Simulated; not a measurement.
# Zone-centre vibrations of CdS

Greenockite (CdS, space group P6₃mc, No. 186), with a = 4.198 Å and c = 6.830 Å. Zone-centre modes computed with PBE by linear response (a plane-wave cutoff of 1388 eV and 9 × 9 × 4 k-points), at the computed lattice constants. Each line is drawn with a width of 12 cm⁻¹, chosen for the plot; the lines are those of transverse modes, and the longitudinal ones of polar modes lie higher.

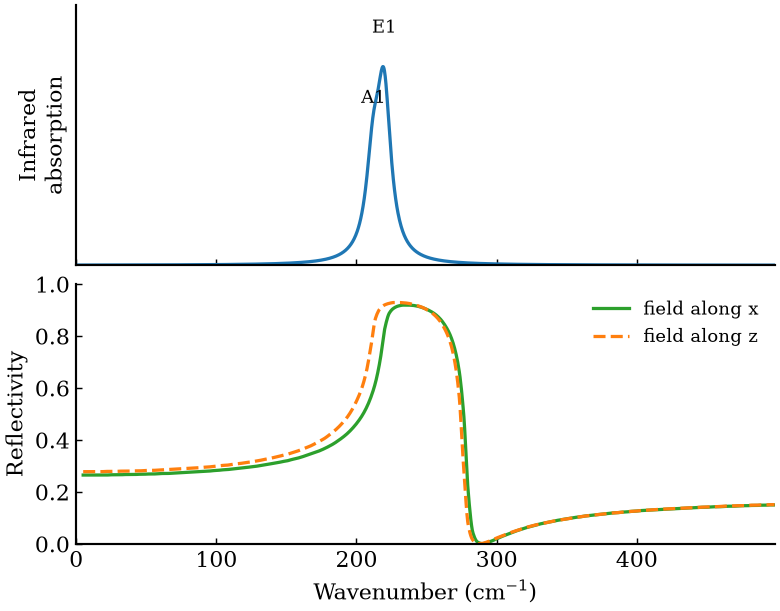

Of the 12 modes at the zone centre three are acoustic. The other 9 lie at six frequencies. In the infrared spectrum the E1 mode at 219.6 cm⁻¹ is the strongest. With the field along x more than 80 % of the light is reflected from about 220 to 265 cm⁻¹: the reststrahlen band. The reflectivity treats each mode as an oscillator whose damping is assumed to be 2 % of its frequency.

| frequency (cm⁻¹) | modes | infrared (strongest = 100) |
| --- | --- | --- |
| 43.4 | 2 | 0 |
| 128.9 | 1 | 0 |
| 211.9 | 1 | 54 |
| 219.6 | 2 | 100 |
| 231.8 | 2 | 0 |
| 280.2 | 1 | 0 |

Cost of the run (DFPT phonons, PBE, CdS, 4 atoms, k-mesh 9×9×4, cutoff 1387.8 eV): 5.4 min of wall time on 8 threads of Intel Xeon at 2.70GHz, shared host.
